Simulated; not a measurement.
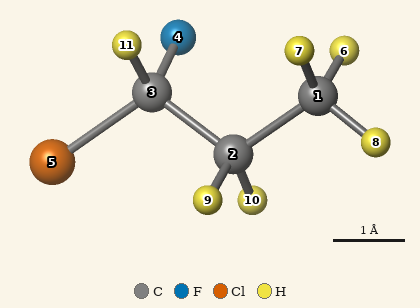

**Figure 1.** The starting structure (ball-and-stick view, seen at a tilt; atoms are numbered from 1 in the order of the input). Bond lengths as drawn: C–C 1.51 to 1.52 Å, C–Cl 1.78 Å, C–F 1.36 Å and C–H 1.09 Å.

**Molecular dynamics, with input and output: C$_{3}$H$_{6}$ClF**

- system: C$_{3}$H$_{6}$ClF, SMILES CCC(F)Cl
- method: UKS BLYP/6-31G*

The geometry comes from this level: PBE0-D4/def2-TZVP. Figures and captions count atoms from 1; the log counts them from 0 in places.

### Input
```yaml
crystal:
  periodic: [false, false, false]
  atoms:
    - {symbol: C, position_ang: [-0.924799, 0.235965, 0.935789]}
    - {symbol: C, position_ang: [-0.151565, 0.447722, -0.355444]}
    - {symbol: C, position_ang: [0.971426, -0.542865, -0.506131]}
    - {symbol: F, position_ang: [0.480183, -1.814311, -0.553495]}
    - {symbol: Cl, position_ang: [1.896239, -0.243485, -1.998726]}
    - {symbol: H, position_ang: [-1.369587, -0.759617, 0.970248]}
    - {symbol: H, position_ang: [-0.278191, 0.348021, 1.810168]}
    - {symbol: H, position_ang: [-1.729026, 0.968468, 1.022072]}
    - {symbol: H, position_ang: [0.282474, 1.449868, -0.389223]}
    - {symbol: H, position_ang: [-0.805197, 0.350030, -1.226394]}
    - {symbol: H, position_ang: [1.693341, -0.496694, 0.311837]}
basis:
  gaussian: {orbitals: "6-31G*"}
magnetization: {spin_polarized: true, initial_magnetization: 0}
hamiltonian: {xc: {name: BLYP}}
md: {timestep: 2 fs, n_steps: 20, ensemble: nve, temperature: 1000, initial_velocities: maxwell_boltzmann, seed: 565}
```

Command:
```bash
dft run in.yaml --threads 4 --pin off --events-out ev --progress --plain --max-ram 10444MiB
```

### Output
```
Functional definition: BLYP
  name "BLYP"
  cite "Becke, Phys. Rev. A 38, 3098 (1988) doi:10.1103/PhysRevA.38.3098"
  cite "Lee, Yang & Parr, Phys. Rev. B 37, 785 (1988) doi:10.1103/PhysRevB.37.785"
  parameter beta = 0.0042
  parameter a = 0.04918
  parameter b = 0.132
  parameter c = 0.2533
  parameter d = 0.349
  exchange = b88_x(beta = beta)
  correlation = lyp_c(a = a, b = b, c = c, d = d)
1120 factors; their error is unknown
mean field evaluation 1: about -18438.2227 eV, gradient 4.0e1 eV
mean field evaluation 2: about -18429.1850 eV, gradient 5.7e1 eV
mean field evaluation 4: about -18445.6111 eV, gradient 2.8e0 eV
mean field evaluation 8: about -18445.6513 eV, gradient 3.8e-2 eV
mean field evaluation 16: about -18445.5716 eV, gradient 2.5e-4 eV
mean field -18445.57160132 eV, -677.8622534911 hartree, gradient 3.4e-5 eV, S^2 0.000000; 0 other end points of the search recorded, 0 dependent functions left out
the calculation of the forces begins
reference -18445.57186584 eV, -677.8622632119 hartree; 25, 25 occupied and 66, 66 virtual orbitals, 1120 factors
md step     0: t =     0.00 fs  T =  1000.0 K  F+E_penalty+E_count = -18445.57160132 eV  E_kin = 1.163340 eV  conserved = -18444.40826133 eV  (29 SCF iters)
these checks for a lower state are left out or cut short: starts, cluster_reference, orbital_swaps, neighbouring_geometries, increment
1120 factors; their error is unknown
mean field -18445.33580782 eV, -677.8535882396 hartree, gradient 2.4e-5 eV, S^2 0.000000; 0 other end points of the search recorded, 0 dependent functions left out
[... from here on the field's lines of each further geometry are left out, up to the last ...]
md step     1: t =     2.00 fs  T =   837.4 K  F+E_penalty+E_count = -18445.33580782 eV  E_kin = 0.974207 eV  conserved = -18444.36160111 eV  (31 SCF iters)
md step     2: t =     4.00 fs  T =   618.4 K  F+E_penalty+E_count = -18445.05344885 eV  E_kin = 0.719437 eV  conserved = -18444.33401223 eV  (31 SCF iters)
md step     3: t =     6.00 fs  T =   633.7 K  F+E_penalty+E_count = -18445.11356493 eV  E_kin = 0.737179 eV  conserved = -18444.37638551 eV  (31 SCF iters)
md step     4: t =     8.00 fs  T =   579.4 K  F+E_penalty+E_count = -18445.00898948 eV  E_kin = 0.674038 eV  conserved = -18444.33495129 eV  (31 SCF iters)
md step     5: t =    10.00 fs  T =   728.0 K  F+E_penalty+E_count = -18445.23772541 eV  E_kin = 0.846920 eV  conserved = -18444.39080564 eV  (31 SCF iters)
md step     6: t =    12.00 fs  T =   772.6 K  F+E_penalty+E_count = -18445.28416664 eV  E_kin = 0.898765 eV  conserved = -18444.38540126 eV  (32 SCF iters)
md step     7: t =    14.00 fs  T =   590.2 K  F+E_penalty+E_count = -18445.03061579 eV  E_kin = 0.686634 eV  conserved = -18444.34398139 eV  (32 SCF iters)
md step     8: t =    16.00 fs  T =   578.1 K  F+E_penalty+E_count = -18445.04629675 eV  E_kin = 0.672475 eV  conserved = -18444.37382137 eV  (32 SCF iters)
md step     9: t =    18.00 fs  T =   460.9 K  F+E_penalty+E_count = -18444.91698600 eV  E_kin = 0.536216 eV  conserved = -18444.38077046 eV  (32 SCF iters)
md step    10: t =    20.00 fs  T =   372.8 K  F+E_penalty+E_count = -18444.77183711 eV  E_kin = 0.433703 eV  conserved = -18444.33813455 eV  (32 SCF iters)
md step    11: t =    22.00 fs  T =   468.3 K  F+E_penalty+E_count = -18444.93500079 eV  E_kin = 0.544805 eV  conserved = -18444.39019532 eV  (33 SCF iters)
md step    12: t =    24.00 fs  T =   326.4 K  F+E_penalty+E_count = -18444.72032346 eV  E_kin = 0.379759 eV  conserved = -18444.34056472 eV  (33 SCF iters)
md step    13: t =    26.00 fs  T =   341.7 K  F+E_penalty+E_count = -18444.75168827 eV  E_kin = 0.397527 eV  conserved = -18444.35416135 eV  (33 SCF iters)
md step    14: t =    28.00 fs  T =   370.0 K  F+E_penalty+E_count = -18444.82731605 eV  E_kin = 0.430408 eV  conserved = -18444.39690792 eV  (33 SCF iters)
md step    15: t =    30.00 fs  T =   244.2 K  F+E_penalty+E_count = -18444.58914442 eV  E_kin = 0.284130 eV  conserved = -18444.30501421 eV  (32 SCF iters)
md step    16: t =    32.00 fs  T =   386.8 K  F+E_penalty+E_count = -18444.84049149 eV  E_kin = 0.450026 eV  conserved = -18444.39046568 eV  (33 SCF iters)
md step    17: t =    34.00 fs  T =   336.3 K  F+E_penalty+E_count = -18444.73992952 eV  E_kin = 0.391224 eV  conserved = -18444.34870563 eV  (33 SCF iters)
md step    18: t =    36.00 fs  T =   328.3 K  F+E_penalty+E_count = -18444.72164643 eV  E_kin = 0.381893 eV  conserved = -18444.33975337 eV  (34 SCF iters)
md step    19: t =    38.00 fs  T =   435.1 K  F+E_penalty+E_count = -18444.89820466 eV  E_kin = 0.506161 eV  conserved = -18444.39204406 eV  (33 SCF iters)
the calculation of the forces begins
reference -18444.67585371 eV, -677.8293353734 hartree; 25, 25 occupied and 66, 66 virtual orbitals, 1120 factors
1120 factors; their error is unknown
mean field evaluation 192: about -18444.6753 eV, gradient 2.6e-1 eV
mean field -18444.67557913 eV, -677.8293252829 hartree, gradient 3.0e-5 eV, S^2 0.000000; 1 other end points of the search recorded, 0 dependent functions left out
the calculation of the forces begins
reference -18444.67585371 eV, -677.8293353733 hartree; 25, 25 occupied and 66, 66 virtual orbitals, 1120 factors
md step    20: t =    40.00 fs  T =   305.7 K  F+E_penalty+E_count = -18444.67557913 eV  E_kin = 0.355615 eV  conserved = -18444.31996405 eV  (32 SCF iters)
```

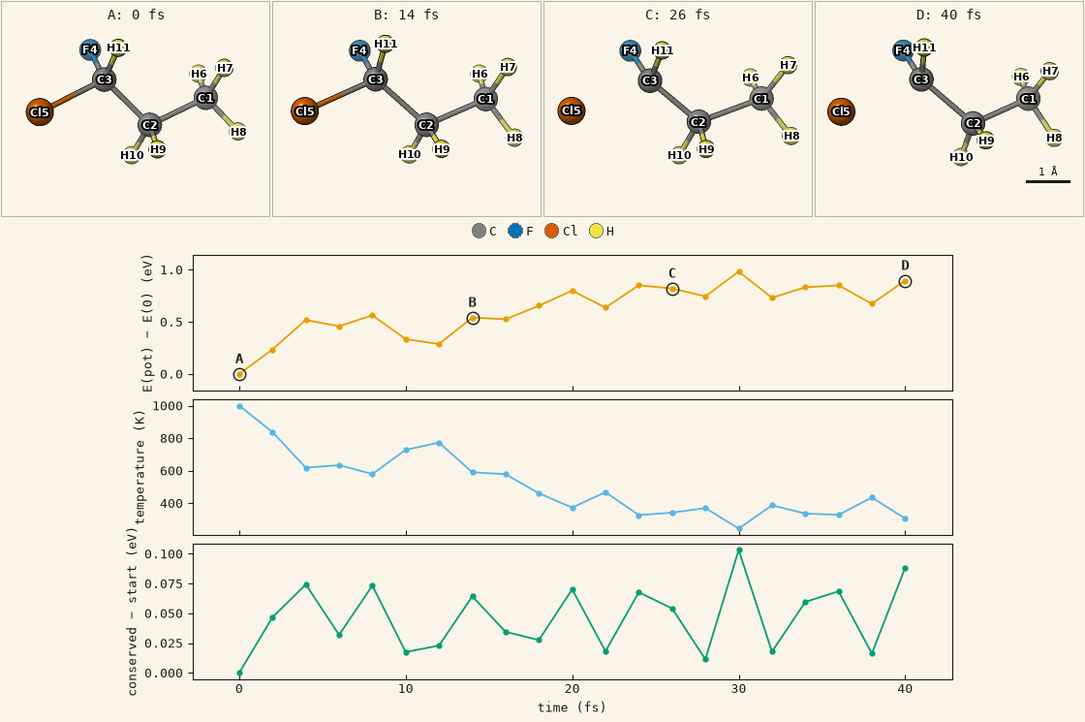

**Figure 2.** Frames of the molecular dynamics (ball-and-stick, seen at a tilt) above the curves, on which the letters mark them. The trajectory kept here has 21 frames over 40 fs. The temperature starts at 1000 K, ranges from 244 to 1000 K and averages 356 K over the second half. The potential energy ends 0.896 eV above its first value. The conserved quantity stays within 0.1 eV. After an unweighted best fit of the last frame on the first, the root-mean-square displacement is 0.22 Å, and Cl5 has moved furthest (0.42 Å).

```
Total energy: -18444.67585371 eV, -677.8293353733 hartree
Atom 0 at    -1.154893     0.243383     1.091104 Å, force    -0.596609     0.566283    -2.322083 eV/Å
Atom 1 at    -0.277117     0.507367    -0.132804 Å, force     1.695106    -0.884987    -0.267286 eV/Å
Atom 2 at     0.905194    -0.513381    -0.419342 Å, force    -0.137393     0.677080    -1.127658 eV/Å
Atom 3 at     0.511881    -1.771355    -0.549149 Å, force    -1.271263    -1.383777    -0.059039 eV/Å
Atom 4 at     2.049917    -0.306813    -2.183186 Å, force    -1.020417     0.501620     1.020301 eV/Å
Atom 5 at    -1.611673    -0.708729     1.086423 Å, force    -0.853908    -1.415612    -0.172148 eV/Å
Atom 6 at    -0.647157     0.352298     1.962133 Å, force     1.761082     0.427838     3.176733 eV/Å
Atom 7 at    -1.897391     1.038814     1.001548 Å, force    -0.529736     0.022922     0.398035 eV/Å
Atom 8 at     0.208731     1.466767     0.043584 Å, force     0.059707     0.503083    -0.476490 eV/Å
Atom 9 at    -1.006474     0.537578    -0.930821 Å, force     0.294349     0.144309    -1.113217 eV/Å
Atom 10 at     1.772678    -0.559523     0.203414 Å, force     0.599084     0.841241     0.942853 eV/Å
Dipole moment:    -0.447223     0.208854     0.665696 e Å
```

### Trajectory as extended XYZ (Å, eV, eV/Å), 9 of the 21 frames kept, from step=0 to step=20
```
11
Properties=species:S:1:pos:R:3:forces:R:3 step=0 time_fs=0.0 energy=-18445.57160 temperature=1000.0
C    -0.9248    0.2360    0.9358   -0.1853  -0.0061   0.2035
C    -0.1516    0.4477   -0.3554   -0.0575   0.2484  -0.1122
C     0.9714   -0.5429   -0.5061    0.0795   0.1527   0.5644
F     0.4802   -1.8143   -0.5535   -0.4422  -0.9863   0.0155
Cl    1.8962   -0.2435   -1.9987    0.7169   0.2200  -1.0644
H    -1.3696   -0.7596    0.9702   -0.1358  -0.3257   0.0145
H    -0.2782    0.3480    1.8102    0.1953   0.0323   0.3073
H    -1.7290    0.9685    1.0221   -0.2757   0.2374   0.0552
H     0.2825    1.4499   -0.3892    0.0844   0.3535  -0.0053
H    -0.8052    0.3500   -1.2264   -0.2188  -0.0140  -0.2675
H     1.6933   -0.4967    0.3118    0.2391   0.0878   0.2890
11
Properties=species:S:1:pos:R:3:forces:R:3 step=2 time_fs=4.0 energy=-18445.05345 temperature=618.4
C    -0.9619    0.2364    0.9461   -1.4119   0.0202   3.8020
C    -0.2064    0.4684   -0.2810    2.0676  -0.1889  -3.6251
C     0.9995   -0.5764   -0.5197    0.0800   3.3231   2.0586
F     0.4940   -1.7896   -0.5670   -0.7790  -2.4313   0.1036
Cl    1.9171   -0.2599   -2.0217    0.4013   0.3244  -0.8937
H    -1.5379   -0.7493    1.0638    1.1170   0.8091  -0.3302
H    -0.3096    0.4286    1.9387   -1.0852  -0.6479  -1.8941
H    -1.7776    0.9963    1.0447    0.3268  -0.1402  -0.1122
H     0.1927    1.5069   -0.3862    0.1055  -0.3959   0.5308
H    -0.7623    0.3814   -1.2613   -0.3193  -0.1793   0.8792
H     1.7549   -0.4431    0.3149   -0.5027  -0.4934  -0.5188
11
Properties=species:S:1:pos:R:3:forces:R:3 step=5 time_fs=10.0 energy=-18445.23772 temperature=728.0
C    -1.0504    0.2446    1.0228   -0.5012   0.9093  -0.9666
C    -0.2396    0.4903   -0.2439    1.9834  -1.2537  -0.8060
C     1.0339   -0.5515   -0.5010   -1.7883   1.9900   0.2732
F     0.5036   -1.7874   -0.5854   -0.3525  -1.1916   0.2923
Cl    1.9513   -0.2818   -2.0629   -0.0206   0.4472  -0.1916
H    -1.5825   -0.6794    1.1235   -0.1868  -1.0934  -0.2047
H    -0.4726    0.4230    1.8857    1.1029   0.0231   1.5221
H    -1.8082    1.0332    1.0483   -0.4010   0.2208  -0.0094
H     0.1102    1.5258   -0.2480    0.4016   0.1916   0.0199
H    -0.8216    0.3737   -1.1485   -0.5828  -0.1143  -0.4770
H     1.7909   -0.4841    0.2697    0.3453  -0.1292   0.5478
11
Properties=species:S:1:pos:R:3:forces:R:3 step=8 time_fs=16.0 energy=-18445.04630 temperature=578.1
C    -1.1484    0.2685    1.0985    2.0561  -0.6124  -0.0234
C    -0.2229    0.4842   -0.2406   -0.1993  -0.2399   0.9116
C     1.0280   -0.4741   -0.4664   -1.2394  -1.6884  -0.3104
F     0.5066   -1.8059   -0.5985    0.1661   1.0331   0.4806
Cl    1.9853   -0.2993   -2.1058   -0.4808   0.6203   0.7140
H    -1.5896   -0.7654    1.1106    0.0776   0.8169  -0.0304
H    -0.4856    0.3801    2.0389   -1.0021  -0.0341  -1.0706
H    -1.9077    1.0823    1.0546    0.1835  -0.5327   0.2002
H     0.1285    1.5316   -0.1107   -0.0335  -0.2765  -0.7097
H    -0.9735    0.3492   -1.0657    1.0135   0.3206   0.0606
H     1.8323   -0.5563    0.3018   -0.5416   0.5932  -0.2224
11
Properties=species:S:1:pos:R:3:forces:R:3 step=10 time_fs=20.0 energy=-18444.77184 temperature=372.8
C    -1.1864    0.2773    1.1464    1.1389  -0.0186  -3.9706
C    -0.2100    0.4738   -0.2267   -0.1020   0.1167   2.0733
C     1.0034   -0.4422   -0.4465   -1.7243  -2.7240  -1.6127
F     0.5098   -1.8103   -0.6025    0.2508   1.5324   0.6291
Cl    2.0056   -0.3077   -2.1310   -0.6912   0.6928   1.0816
H    -1.5749   -0.7044    1.0854   -0.8828  -1.3195  -0.0770
H    -0.6318    0.3389    2.0024    1.6922   0.4881   2.6716
H    -1.9583    1.0365    1.0921   -0.3106   0.2943  -0.0285
H     0.1457    1.4958   -0.1362    0.1931   0.5643  -0.3399
H    -0.9278    0.3839   -1.0141   -0.2475  -0.0492  -1.1503
H     1.7718   -0.5131    0.2917    0.6834   0.4228   0.7233
11
Properties=species:S:1:pos:R:3:forces:R:3 step=12 time_fs=24.0 energy=-18444.72032 temperature=326.4
C    -1.2055    0.2824    1.1563    1.8616  -1.5161   0.1893
C    -0.2014    0.4666   -0.1905   -1.7568   1.6053  -0.3481
C     0.9608   -0.4447   -0.4434    1.0170  -2.6432   0.2396
F     0.5149   -1.8024   -0.6015    0.2094   1.5014   0.7379
Cl    2.0228   -0.3130   -2.1516   -0.9162   0.7007   1.2598
H    -1.6591   -0.7683    1.0578    0.5464   1.2157   0.3252
H    -0.6248    0.3557    2.2080   -1.1026  -0.0924  -2.2553
H    -2.0383    1.0189    1.1276    0.5576  -0.0980  -0.1406
H     0.1844    1.5186   -0.2131   -0.1038  -0.4549   0.2219
H    -0.8845    0.4164   -1.0909    0.3970  -0.1097   0.6760
H     1.7735   -0.4075    0.3515   -0.7097  -0.1087  -0.9057
11
Properties=species:S:1:pos:R:3:forces:R:3 step=15 time_fs=30.0 energy=-18444.58914 temperature=244.2
C    -1.1966    0.2655    1.1611   -0.0337   0.6885  -4.4271
C    -0.2248    0.4872   -0.1450   -0.2968  -0.4362  -0.4167
C     0.9146   -0.5018   -0.4381    0.1892   0.7429  -0.4143
F     0.5249   -1.7713   -0.5887   -0.4451  -0.7077   0.6223
Cl    2.0412   -0.3155   -2.1724   -1.0044   0.6049   1.1461
H    -1.6816   -0.6699    1.0859   -0.4400  -1.6334  -0.1535
H    -0.7903    0.3653    2.0807    2.1298   0.2770   3.1904
H    -2.0130    0.9828    1.1295   -0.1940   0.6162  -0.3808
H     0.2260    1.4714   -0.2423    0.1923   0.5949   0.6690
H    -0.7868    0.4332   -1.0612   -1.3142  -0.0384  -0.4740
H     1.6861   -0.3111    0.2750    1.2169  -0.7086   0.6387
11
Properties=species:S:1:pos:R:3:forces:R:3 step=18 time_fs=36.0 energy=-18444.72165 temperature=328.3
C    -1.1744    0.2529    1.1085    0.0938  -0.1068   1.8293
C    -0.2617    0.5053   -0.1236    0.6145  -0.5236  -1.7475
C     0.8916   -0.5363   -0.4320    2.1270   3.1465   0.6879
F     0.5256   -1.7546   -0.5656   -1.5536  -3.0738   0.0169
Cl    2.0497   -0.3120   -2.1820   -1.0155   0.5229   0.9288
H    -1.6918   -0.7691    1.0996    0.6354   1.1229  -0.1218
H    -0.6621    0.3811    2.1823   -0.7406  -0.2714  -2.1389
H    -1.9644    1.0577    1.0354    0.4350  -0.7107   0.2572
H     0.2680    1.4956   -0.0735   -0.6292  -0.4841  -0.0957
H    -0.9590    0.4574   -1.0238    0.7585   0.3978   0.6502
H     1.7852   -0.4439    0.2470   -0.7253  -0.0199  -0.2663
11
Properties=species:S:1:pos:R:3:forces:R:3 step=20 time_fs=40.0 energy=-18444.67558 temperature=305.7
C    -1.1549    0.2434    1.0911   -0.5966   0.5663  -2.3221
C    -0.2771    0.5074   -0.1328    1.6951  -0.8850  -0.2673
C     0.9052   -0.5134   -0.4193   -0.1374   0.6771  -1.1277
F     0.5119   -1.7714   -0.5491   -1.2713  -1.3838  -0.0590
Cl    2.0499   -0.3068   -2.1832   -1.0204   0.5016   1.0203
H    -1.6117   -0.7087    1.0864   -0.8539  -1.4156  -0.1721
H    -0.6472    0.3523    1.9621    1.7611   0.4278   3.1767
H    -1.8974    1.0388    1.0015   -0.5297   0.0229   0.3980
H     0.2087    1.4668    0.0436    0.0597   0.5031  -0.4765
H    -1.0065    0.5376   -0.9308    0.2943   0.1443  -1.1132
H     1.7727   -0.5595    0.2034    0.5991   0.8412   0.9429
```

### Summary

| quantity | value |
| --- | --- |
| outcome | finished |
| mean temperature over the second half | 356 K |
| trajectory | 20 steps, 40 fs |
| ensemble | nve |
| temperature in the input | 1000 K |
| time step | 2 fs |
| potential energy (last step) | −18444.6759 eV |
| SCF solution under orbital rotations (last step) | stable |
| largest force (length of the vector) (last step) | 3.657 eV/Å |
| dipole moment (last step) | 3.98 D |
| hardware | 4 threads of Arm Neoverse N1, 23 GiB of memory available, shared host |
| wall time | 52 s (CPU time 3.3 min) |
| peak memory | 0.16 GiB |

### Notes

So short a trajectory is not equilibrated.
